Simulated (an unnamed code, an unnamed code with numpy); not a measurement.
# SrGaGeH: band edges against volume, part 4 of 4

How does the volume move the gap of SrGaGeH? The cell was relaxed beforehand at this level; its volume lies 9.0 % under that of the starting entry.

unnamed code; DFT LDA, scalar-relativistic, plane waves, PAW.

So far, gap on the ground-state mesh (eV): step 2 (tighter thresholds) 0.343; step 5 (curvature at the band edges, V/V0 1.06) 0.348; step 8 (effective masses, V/V0 1.03) 0.394; step 11 (curvature at the band edges, V/V0 0.97) 0.295; step 14 (curvature at the band edges, V/V0 0.94) 0.255.

## Step 17: Curvature at the band edges, V/V0 0.9

The input, input.yaml:

```yaml
crystal:
  lattice:
    - [4.0739346609, 0.0, 0.0]
    - [-2.0369673304, 3.5281309097, 0.0]
    - [0.0, 0.0, 4.4731088557]
  atoms:
    - { symbol: Sr, position: [0.3333333333, 0.6666666667, -0.0094141441] }
    - { symbol: Ga, position: [0.0, 0.0, 0.5461543729] }
    - { symbol: Ge, position: [0.6666666667, 0.3333333333, 0.4317232562] }
    - { symbol: H, position: [0.0, 0.0, 0.9301365149] }
kpoints:
  mp_grid: { grid: [12, 12, 8] }
hamiltonian:
  xc: lda
scf:
  occupations: { method: gaussian, width: 0.01 }
  n_extra_bands: 10
output:
  eigenvalues: true
  eigenstates:
    kpoints:
      - [0.0, -0.5, 0.0]
      - [0.005187095, -0.502593547, 0.0]
      - [0.0, -0.495507844, 0.0]
      - [0.0, -0.5, 0.005695339]
      - [0.00366783, -0.498657481, 0.0]
      - [0.00366783, -0.505010349, 0.0]
      - [0.00366783, -0.501833915, 0.004027213]
      - [0.00366783, -0.501833915, -0.004027213]
      [... 204 more points cut here ...]
checkpoint:
  read: start.run
  write: ck
  compress: false
  write_wavefunctions: false
  write_every: 100000
```

On the command line:

```
dft run input.yaml --threads 4 --pin off --max-ram 8192MiB --backend cpu --events-out ev --progress --plain --runs-dir out
```

Numbers of over 12 decimals in the logs are rounded to 6 here.

Log:

```text
[...]
Crystal: 4 atoms, lattice volume = 64.294 Å³
Basis set: ecut = 420 eV, 1263 PW (Γ)
Bands: 29, of which v1, the nominal top of the filled ones, is band 19 counted from 1 (18 counted from 0)
Symmetry: 6 space group operations
[...]
k-points: 131 of 1152 (time reversal used)
[...]
--- Band table (eV; the first three rows and the last of 131) ---
  k-point 0: bands = [... 15 lower, 5.9721, 8.9422, 9.4855, 9.4855, 11.2997, 14.1077, 14.1077, 15.2168, ... 6 higher]
  k-point 1: bands = [... 15 lower, 5.5833, 9.2136, 9.5711, 9.5711, 11.4684, 13.5220, 13.5220, 15.1629, ... 6 higher]
  k-point 2: bands = [... 15 lower, 4.7824, 9.7621, 9.8084, 9.8084, 11.8225, 12.7933, 12.7933, 14.3280, ... 6 higher]
  k-point 130: bands = [... 15 lower, 2.9804, 5.9695, 7.1989, 9.0365, 13.5108, 15.0301, 15.3767, 16.0549, ... 6 higher]
[key lines of the parts left out:]
SCF converged after 3 iterations
Free energy (F): -11384.758178 eV
Fermi energy:    10.943761 eV
```

Elapsed: 12 s, on 4 threads of Arm Neoverse V2, shared host; peak memory 0.55 GiB.

Principal masses from central differences at 0.008 and 0.03 1/Å; none where several bands meet, where no mass tensor could be fitted or where the gap at the point is too small for a parabola. Band extrema:

| band | point | k1 | k2 | k3 | valleys in the zone | degeneracy | E - E_VBM (eV) | direct gap there (eV) | m1 (m_e) | m2 (m_e) | m3 (m_e) | DOS mass of one valley (m_e) | conductivity mass (m_e) | non-parabolicity (1/eV) |
| --- | --- | --- | --- | --- | --- | --- | --- | --- | --- | --- | --- | --- | --- | --- |
| conduction | M | 0 | -0.5 | 0 | 3 | 1 | 0.2207 | 1.368 | 0.164 | 0.356 | 34.4 | 1.26 | 0.336 | - |
| conduction | (0,0.43,-0.16) | 0 | 0.4345 | -0.1563 | 6 | 1 | 0.2123 | 1.378 | 0.108 | 0.442 | 1.02 | 0.365 | 0.241 | 0.64 |
| conduction | K | 0.3333 | 0.3333 | 0 | 2 | 1 | 0.4142 | 1.521 | 0.152 | 0.629 | 0.629 | 0.392 | 0.307 | - |
| valence | A | 0 | 0 | -0.5 | 1 | 1 | 0 | 0.6113 | 0.143 | 0.169 | 0.169 | 0.16 | 0.159 | - |

At V/V0 = 0.9 the gap is 0.21 eV, from A to k = (0, 0.43, -0.16), against 0.25 eV (A to M) at 0.94.

## Step 18: Another volume, V/V0 0.85

The next volume of the series.

The cell differs from the one that the last finished run ended in (a 4.074 → 3.933 Å, b 4.074 → 3.933 Å, c 4.473 → 4.532 Å).

The input, input.yaml:

```yaml
crystal:
  lattice:
    - [3.9333381269, 0.0, 0.0]
    - [-1.9666690634, 3.4063707396, 0.0]
    - [0.0, 0.0, 4.5320160412]
  atoms:
    - { symbol: Sr, position: [0.3333333333, 0.6666666667, -0.0039450138] }
    - { symbol: Ga, position: [0.0, 0.0, 0.553486715] }
    - { symbol: Ge, position: [0.6666666667, 0.3333333333, 0.4339873796] }
    - { symbol: H, position: [0.0, 0.0, 0.9150709192] }
kpoints:
  mp_grid: { grid: [12, 12, 8] }
hamiltonian:
  xc: lda
scf:
  occupations: { method: gaussian, width: 0.02 }
output:
  forces: true
  stress: true
  eigenvalues: true
relax:
  adjacent_minimum: "off"
  f_tol: 0.001
  max_steps: 60
  cell: { stress_tol: 0.02, fix: [volume] }
```

Log:

```text
[...]
Crystal: 4 atoms, lattice volume = 60.722 Å³
Basis set: ecut = 420 eV, 1191 PW (Γ)
Bands: 23, of which v1, the nominal top of the filled ones, is band 19 counted from 1 (18 counted from 0)
Symmetry: 6 space group operations
[...]
k-points: 131 of 1152 (time reversal used)
[...]
cell:  # Å, volume = 60.7218 Å³
    - [4.039653, -2.964774997359619e-11, 0]
    - [-2.019826, 3.498442, -1.4713134436048333e-18]
    - [0, -1.9117605846976143e-18, 4.296610]
  atoms:
    - { symbol: Sr, position: [0.333333, 0.666667, -0.012888] }
    - { symbol: Ga, position: [0, -3.5020045659461024e-19, 0.539262] }
    - { symbol: Ge, position: [0.666667, 0.333333, 0.432501] }
    - { symbol: H, position: [1.6263365104009564e-19, 6.069570487174948e-19, 0.939726] }
[key lines of the parts left out:]
SCF converged after 5 iterations
Free energy (F): -11384.556839 eV
Fermi energy:    11.791952 eV
P = ⅓ Tr σ = 11.4972 GPa (114.972 kbar)
```

Run time: 47 s. Hardware: 4 threads; peak memory 0.55 GiB.

The relaxation ends with a largest force component of 9.8e-5 eV/Å.

## Step 19: Bands over the whole zone, band mesh 12×12×10, V/V0 0.85

The input, input.yaml:

```yaml
crystal:
  lattice:
    - [4.0396528804, 0.0, 0.0]
    - [-2.0198264402, 3.4984420169, 0.0]
    - [0.0, 0.0, 4.2966097029]
  atoms:
    - { symbol: Sr, position: [0.3333333333, 0.6666666667, -0.0128877911] }
    - { symbol: Ga, position: [0.0, 0.0, 0.5392615208] }
    - { symbol: Ge, position: [0.6666666667, 0.3333333333, 0.4325006663] }
    - { symbol: H, position: [0.0, 0.0, 0.939725604] }
kpoints:
  mp_grid: { grid: [12, 12, 8] }
  band_path:
    path:
      - [[0.0, 0.0, 0.0], [0.5, 0.0, 0.0], [0.33333333, 0.33333333, 0.0], [0.0, 0.0, 0.0], [0.0, 0.0, 0.5], [0.5, 0.0, 0.5], [0.33333333, 0.33333333, 0.5], [0.0, 0.0, 0.5]]
      - [[0.5, 0.0, 0.5], [0.5, 0.0, 0.0]]
      - [[0.33333333, 0.33333333, 0.5], [0.33333333, 0.33333333, 0.0]]
    npoints: 8
hamiltonian:
  xc: lda
scf:
  occupations: { method: gaussian, width: 0.01 }
  n_extra_bands: 10
output:
  eigenvalues: true
  boltztrap: { nscf_kmesh: [12, 12, 10] }
checkpoint:
  read: start.run
  write: ck
  compress: false
  write_wavefunctions: false
  write_every: 100000
```

Log:

```text
[...]
Crystal: 4 atoms, lattice volume = 60.722 Å³
Basis set: ecut = 420 eV, 1203 PW (Γ)
Bands: 29, of which v1, the nominal top of the filled ones, is band 19 counted from 1 (18 counted from 0)
Symmetry: 6 space group operations
[...]
k-points: 131 of 1152 (time reversal used)
[...]
--- Band table (eV; the first three rows and the last of 131) ---
  k-point 0: bands = [... 15 lower, 6.8975, 9.8729, 10.0288, 10.0288, 11.9826, 14.9131, 14.9131, 16.2017, ... 6 higher]
  k-point 1: bands = [... 15 lower, 6.4689, 10.1108, 10.1255, 10.1255, 12.2216, 14.2609, 14.2609, 16.1347, ... 6 higher]
  k-point 2: bands = [... 15 lower, 5.5760, 10.3949, 10.3949, 10.6012, 12.7321, 13.4651, 13.4651, 15.2075, ... 6 higher]
  k-point 130: bands = [... 15 lower, 3.6328, 6.5529, 7.9386, 9.7559, 14.5535, 15.9468, 16.2320, 17.1438, ... 6 higher]
[key lines of the parts left out:]
SCF converged after 3 iterations
Free energy (F): -11384.556839 eV
Fermi energy:    11.793108 eV
```

It took 11 s on 4 threads; peak memory 0.54 GiB; 43 s of CPU time.

Electronic bands along the path, in eV, zero at the Fermi level of the run; v1 is the highest filled band, c1 the lowest empty one:

| point | v4 | v3 | v2 | v1 | c1 | c2 | c3 | c4 |
| --- | --- | --- | --- | --- | --- | --- | --- | --- |
| Γ | -4.90 | -1.92 | -1.76 | -1.76 | 0.19 | 3.12 | 3.12 | 4.41 |
| M | -8.47 | -3.66 | -2.55 | -1.37 | 0.13 | 2.06 | 3.21 | 3.32 |
| K | -8.34 | -5.14 | -2.91 | -1.20 | 0.16 | 2.69 | 3.29 | 5.42 |
| Γ | -4.90 | -1.92 | -1.76 | -1.76 | 0.19 | 3.12 | 3.12 | 4.41 |
| A | -7.44 | -0.85 | -0.85 | -0.11 | 0.53 | 0.92 | 0.92 | 2.22 |
| L | -7.26 | -5.43 | -3.24 | -2.39 | 1.18 | 4.16 | 5.56 | 5.63 |
| H | -8.16 | -5.24 | -3.85 | -2.04 | 2.76 | 4.15 | 4.44 | 5.35 |
| A | -7.44 | -0.85 | -0.85 | -0.11 | 0.53 | 0.92 | 0.92 | 2.22 |
| jump to L | -7.26 | -5.43 | -3.24 | -2.39 | 1.18 | 4.16 | 5.56 | 5.63 |
| M | -8.47 | -3.66 | -2.55 | -1.37 | 0.13 | 2.06 | 3.21 | 3.32 |
| jump to H | -8.16 | -5.24 | -3.85 | -2.04 | 2.76 | 4.15 | 4.44 | 5.35 |
| K | -8.34 | -5.14 | -2.91 | -1.20 | 0.16 | 2.69 | 3.29 | 5.42 |

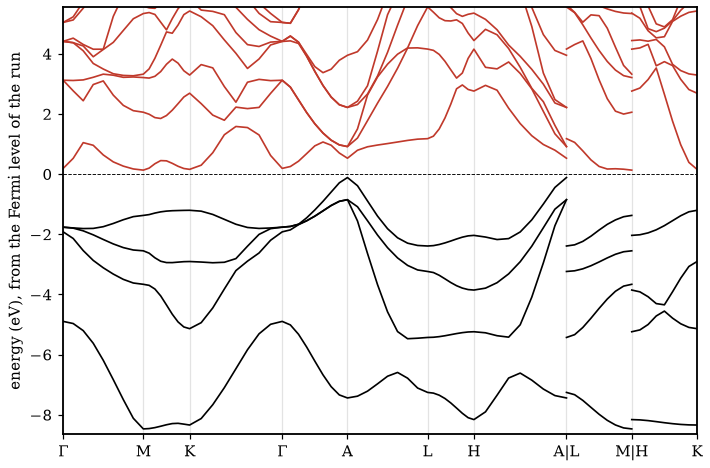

Electronic bands along the path; lines of filled and empty bands in two colours.

On this path the gap is indirect, 0.25 eV, with the valence top at A and the conduction bottom at M. The least direct gap is 0.64 eV.

## Step 20: Effective masses, V/V0 0.85

input.yaml, the sections that differ from step 19:

```yaml
kpoints:
  mp_grid: { grid: [12, 12, 8] }
output:
  eigenvalues: true
  eigenstates:
    kpoints:
      - [0.0, 0.434506123, -0.184128245]
      - [0.005143446, 0.4319344, -0.184128245]
      - [0.0, 0.438960478, -0.184128245]
      - [0.0, 0.434506123, -0.178657632]
      - [0.003636965, 0.435837345, -0.184128245]
      - [0.003636965, 0.429537936, -0.184128245]
      - [0.003636965, 0.43268764, -0.180259937]
      - [0.003636965, 0.43268764, -0.187996553]
      [... 204 more points cut here ...]
# crystal, hamiltonian, scf, checkpoint: as in step 19
```

Log:

```text
[...]
Crystal: 4 atoms, lattice volume = 60.722 Å³
Basis set: ecut = 420 eV, 1203 PW (Γ)
Bands: 29, of which v1, the nominal top of the filled ones, is band 19 counted from 1 (18 counted from 0)
Symmetry: 6 space group operations
[...]
k-points: 131 of 1152 (time reversal used)
[...]
--- Band table (eV; the first three rows and the last of 131) ---
  k-point 0: bands = [... 15 lower, 6.8975, 9.8729, 10.0288, 10.0288, 11.9826, 14.9131, 14.9131, 16.2017, ... 6 higher]
  k-point 1: bands = [... 15 lower, 6.4689, 10.1108, 10.1255, 10.1255, 12.2216, 14.2609, 14.2609, 16.1347, ... 6 higher]
  k-point 2: bands = [... 15 lower, 5.5760, 10.3949, 10.3949, 10.6012, 12.7321, 13.4651, 13.4651, 15.2075, ... 6 higher]
  k-point 130: bands = [... 15 lower, 3.6328, 6.5529, 7.9386, 9.7559, 14.5535, 15.9468, 16.2320, 17.1438, ... 6 higher]
[key lines of the parts left out:]
SCF converged after 3 iterations
Free energy (F): -11384.556839 eV
Fermi energy:    11.793108 eV
```

The job ended after 11 s (4 threads; peak memory 0.54 GiB; 44 s of CPU time).

At V/V0 = 0.85 the gap is 0.18 eV, from A to k = (0, 0.43, -0.18), against 0.21 eV (A to k = (0, 0.43, -0.16)) at 0.9.

## Step 21: The series

This step: DFT LDA, scalar-relativistic, plane waves, PAW (unnamed code with numpy post-processing).

Series, by row:

| V/V0 | pressure (GPa) | gap (eV) | VBM | CBM | electron conductivity mass (m_e) | hole conductivity mass (m_e) |
| --- | --- | --- | --- | --- | --- | --- |
| 1.06 | -2.74 | 0.3485 | A | A | 0.0323 | 0.178 |
| 1.03 | -1.47 | 0.3938 | A | M | 0.26 | 0.183 |
| 0.97 | 1.7 | 0.2951 | A | M | 0.278 | 0.179 |
| 0.94 | 3.66 | 0.2545 | A | M | 0.299 | 0.17 |
| 0.9 | 6.75 | 0.2123 | A | general | 0.241 | 0.159 |
| 0.85 | 11.5 | 0.1761 | A | general | 0.225 | 0.14 |

Table of gap by pressure:

| pressure (GPa) | gap (eV) |
| --- | --- |
| -2.74 | 0.348 |
| -1.47 | 0.394 |
| 1.70 | 0.295 |
| 3.66 | 0.255 |
| 6.75 | 0.212 |
| 11.50 | 0.176 |

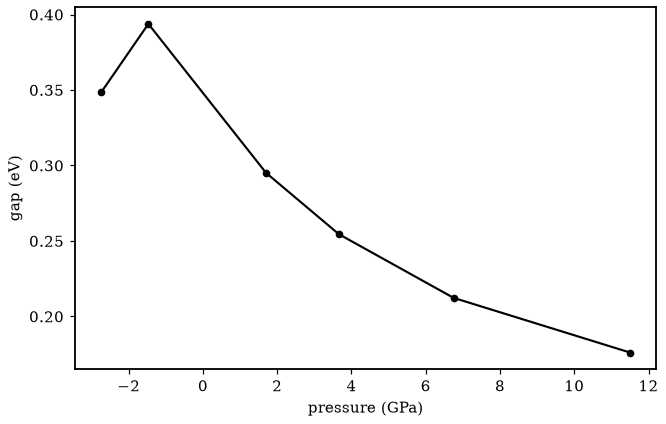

Gap against pressure.

## Step 22: Outcome

```
V/V0, first and last                             : 1.06 and 0.85
pressure (GPa), first and last                   : -2.74 and 11.5
gap (eV), first and last                         : 0.3485 and 0.1761
CBM, first and last                              : A and general
electron conductivity mass (m_e), first and last : 0.0323 and 0.225
hole conductivity mass (m_e), first and last     : 0.178 and 0.14
```

**Reading.** A parabola through the 3 points from -1.5 to 3.7 GPa with the conduction minimum at M gives a gap of 0.34 eV and a slope of -32 meV/GPa at zero pressure. The conduction-band minimum moves to another point within the series. The gap rises and then falls with pressure. A real crystal may change phase within this range. Semilocal functionals usually give gaps that are too small, and light masses that are too light along with them. Spin–orbit coupling is left out, which can shift and split bands of the heavier elements.

[Launcher and loader lines and one remark on files are left out of these logs.]

[Logs are printed without paths, hosts, clocks, repeated set-up lines and the standing remarks that a program may print on its own settings, such as how far it seeks lower states.]

[Hosts, paths, dates, database ids (printed as entryN), source tags and the programs' standing remarks are cut or masked in the printed files.]
